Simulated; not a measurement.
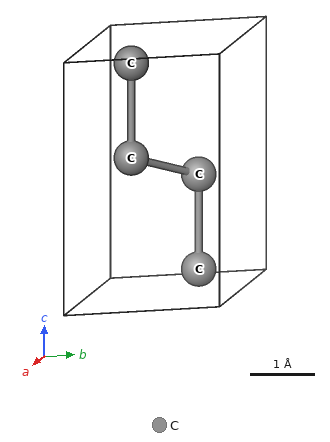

Fig. 1: The structure as given in the input (ball-and-stick view of the cell of the calculation, seen slightly off an axis). An atom can appear more than once, as a periodic image.

## Run report: C, single-point calculation

System: C (P6₃/mmc, 4 atoms in the cell).
Method: DFT LDA, scalar-relativistic, plane waves, PAW, PAW set soft_1, no spin polarisation.

The structure derives from an entry of the Crystallography Open Database.

### What the program printed
```
Warning: [file] the record states the generating functional pbe (its physics header spells it `PBE`), which answers neither for hamiltonian.xc's functional nor for the lda family's — results may be inconsistent (PPs are generated against a specific XC)
Engine: dft, aarch64-unknown-linux-gnu
Pseudopotentials: kind: paw
Pseudopotential: C, paw, valence charge 4, recommended cutoff 420 eV (normal), [file]
Functional definition: SPW92
  exchange = slater_x
  correlation = pw_c
Crystal: 4 atoms, lattice volume = 22.688 Å³
Basis set: ecut = 420 eV, 451 PW (Γ)
Bands: 12, of which v1, the nominal top of the filled ones, is band 8 counted from 1 (7 counted from 0)
Symmetry: 24 space group operations
Space group: P63/mmc (ITA 194), of the structure as read, at distance tolerance 2.8e-5 Å
k-points: 36 of 324
Non-local potential: C, projectors of the file, l = 0: 2, l = 1: 2, l = 2: 1
PAW form: soft (Blöchl's): semilocal exchange-correlation on the pseudo side does not see the compensation charge
PAW frozen core: C, regenerated for the run's functional, and the local potential with it (the file was generated under x = pbe(κ = 0.804, μ = 0.2195149727645171), c = pbe(β = 0.06672455060314922))
PAW one-centre angular grid: C, 110 points (default); XC on 64 Gauss nodes
Initial density: superposition of atomic densities (chi_scale 0.1, normalization cell)
Initial wavefunctions: pseudopotential atomic-orbital guess
Functional: x = slater, c = lda
SCF iter   1: F=—  HF=-973.191713 eV  |F-HF|=—  |Δ(HF+E_count)|=         —  Δρ=1.39e-1  dr2=3.16e0  ethr=3.10e-3  ⟨swp⟩=4.6  Hψ=2228  notcnv=0
preconditioner: auto → none  [insulator: Δε(μ)=4.490 eV  Ē_g=17.019 eV  σ=0.100 eV  W_gap=1.00  n_scr=2 (ndim 8)  ℏωp=31.2 eV  f_vac=0.000  D(μ)=0.00/eV (n_scr^D=0)  ε∞_Penn≈4.4]
SCF iter   2: F=—  HF=-971.978284 eV  |F-HF|=—  |Δ(HF+E_count)|=    1.21e0  Δρ=5.30e-2  dr2=3.98e-1  ethr=3.10e-3  ⟨swp⟩=2.1  Hψ=1136  notcnv=0
SCF iter   3: F=—  HF=-971.833979 eV  |F-HF|=—  |Δ(HF+E_count)|=   1.44e-1  Δρ=5.65e-3  dr2=2.17e-3  ethr=2.49e-3  ⟨swp⟩=2.6  Hψ=857  notcnv=0
SCF iter   4: F=—  HF=-971.834058 eV  |F-HF|=—  |Δ(HF+E_count)|=   7.89e-5  Δρ=1.03e-4  dr2=5.50e-7  ethr=1.36e-5  ⟨swp⟩=1.7  Hψ=554  notcnv=0
SCF iter   5: F=—  HF=-971.834063 eV  |F-HF|=—  |Δ(HF+E_count)|=   5.55e-6  Δρ=3.90e-5  dr2=7.97e-8  ethr=6.25e-10  ⟨swp⟩=6.8  Hψ=2346  notcnv=0
SCF iter   6: F=-971.834063 eV  HF=-971.834063 eV  |F-HF|=6.37e-10  |Δ(HF+E_count)|=   3.77e-9  Δρ=5.06e-6  dr2=1.82e-9  ethr=4.98e-10  ⟨swp⟩=2.6  Hψ=1336  notcnv=0
SCF 1 converged in 6 iterations: F = -971.834063 eV  dr2 = 1.82e-9
  greatest PAW one-centre occupation: 0.640 electrons in one spin orbital (limit 2), on the C atom at site 3 (counted from 0), in its partial waves of l = 0
SCF converged after 6 iterations
Free energy (F): -971.834063 eV
Harris-Foulkes:  -971.834063 eV  (|F-HF|=6.37e-10)
Internal energy: -971.834063 eV  (E = F + TS)
E sigma→0 (E₀):  -971.834063 eV
Fermi energy:    14.977432 eV
--- Per-component energies (eV) ---
  E_band       = 66.983662
  E_kinetic    = 359.275443
  E_local      = -226.302921  (includes V_loc(G=0)·N_el)
  E_nonlocal   = 95.641597
  E_hartree    = 53.471552
  E_xc         = -189.417234
  E_vxc        = -234.554442  (∫ρ·V_xc dr)
  E_paw        = -369.863365  (= ΣΔE_a)
  E_vpaw       = -34.019175  (= ΣTr[D̂ρ^β])
  E_aug_tail   = 0.000072  (compensation charges beyond the density's cutoff)
  E_ewald      = -694.890538
  E_core_change = 0.251330  (= ΣΔE_core)
  E_smearing   = -0.000000  (= −TS)
  E_closure    = 0.000000  (closes the sum)
  Σ components = -971.834063   (vs F -971.834063, Δ=0.00e0)
--- Forces (eV/Å), atoms counted from 1 ---
  atom   1  C      0.00000000    -0.00000000     0.03807295
  atom   2  C     -0.00000000     0.00000000     0.03807295
  atom   3  C      0.00000000    -0.00000000    -0.03807295
  atom   4  C     -0.00000000     0.00000000    -0.03807295
  max |Σ_I F_I| component: 5.55e-17 eV/Å
--- Stress (GPa, compression-positive) ---
      -20.074338      -0.000000      -0.000000
       -0.000000     -20.074338      -0.000000
       -0.000000      -0.000000       5.099892
  P = ⅓ Tr σ = -11.6829 GPa (-116.829 kbar)
--- Band table (eV; the first three rows and the last of 36) ---
  k-point 0: bands = ["-8.2651", "-2.3507", "-0.3144", "10.1121", "10.1121", "12.9265", "13.3825", "13.3825", "18.0919", "18.0919", "19.1584", "21.1543"]
  k-point 1: bands = ["-7.8317", "-4.4535", "2.5022", "10.4557", "10.4557", "10.7216", "12.6669", "12.6669", "18.8734", "18.8734", "19.9849", "21.0869"]
  k-point 2: bands = ["-6.5428", "-6.5428", "6.6146", "6.6146", "11.4087", "11.4087", "11.4087", "11.4087", "20.4643", "20.4643", "20.4643", "20.4643"]
  k-point 35: bands = ["-0.1133", "-0.1133", "0.9700", "0.9700", "3.8406", "3.8406", "9.2018", "9.2018", "21.1653", "21.1653", "22.4991", "22.4991"]
```

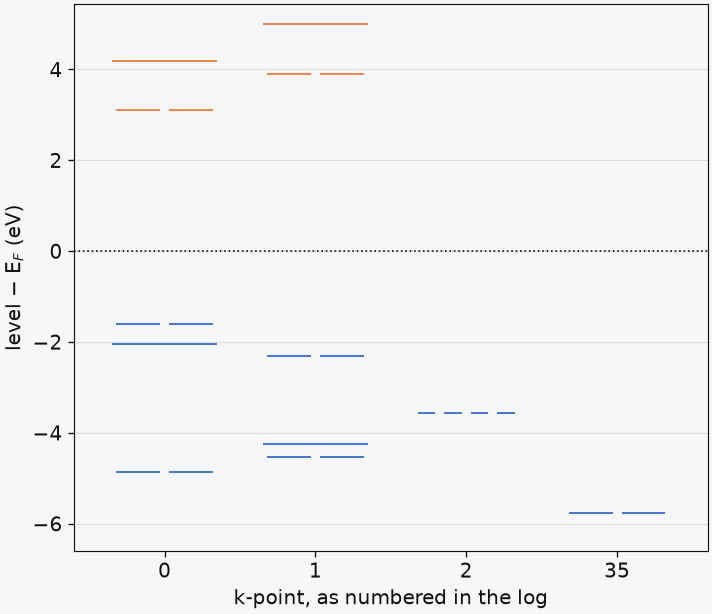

Fig. 2: Kohn–Sham levels near the Fermi level (dotted) at the few k-points that the log prints; levels within 0.02 eV of each other stand side by side. Among these points the highest filled and lowest empty levels are 4.71 eV apart; the gap on the full mesh, 3.19 eV, has an edge at a point that isn't printed.

This output came from the following input.

### The input
```yaml
crystal:
  lattice:
    - [2.5220988435, 0.0, 0.0]
    - [-1.2610494217, 2.1842016693, 0.0]
    - [0.0, 0.0, 4.1186]
  atoms:
    - { symbol: C, position: [0.3333333333, 0.6666666667, 0.0625] }
    - { symbol: C, position: [0.6666666667, 0.3333333333, 0.5625] }
    - { symbol: C, position: [0.3333333333, 0.6666666667, 0.4375] }
    - { symbol: C, position: [0.6666666667, 0.3333333333, 0.9375] }
basis:
  ecutwfc: 420
kpoints:
  mp_grid: { grid: [9, 9, 4] }
hamiltonian:
  xc: lda
  pseudopotentials: { kind: paw, paw: { folder: soft_1 } }
scf:
  occupations: { method: gaussian, width: 0.1 }
output:
  forces: true
  stress: true
  eigenvalues: true
```

Command:
```bash
dft run input.yaml --threads 1 --pin off --max-ram 3072MiB --backend cpu --events-out ev --progress --plain --runs-dir out
```

### Results in brief

| quantity | value |
| --- | --- |
| outcome | converged |
| space group (tolerance 0.01 Å) | P6₃/mmc (194) |
| electrons treated | 16 |
| free energy | −971.8341 eV |
| Fermi energy | 14.977 eV |
| gap on the k-point mesh | 3.19 eV |
| pressure | −11.68 GPa |
| largest force (length of the vector) | 0.038 eV/Å |
| hardware | 1 thread of Arm Neoverse V2, 24 GiB of memory available, shared host |
| wall time | 1 s |
| peak memory | 0.24 GiB |

The program warns: the PAW datasets were made with another functional.
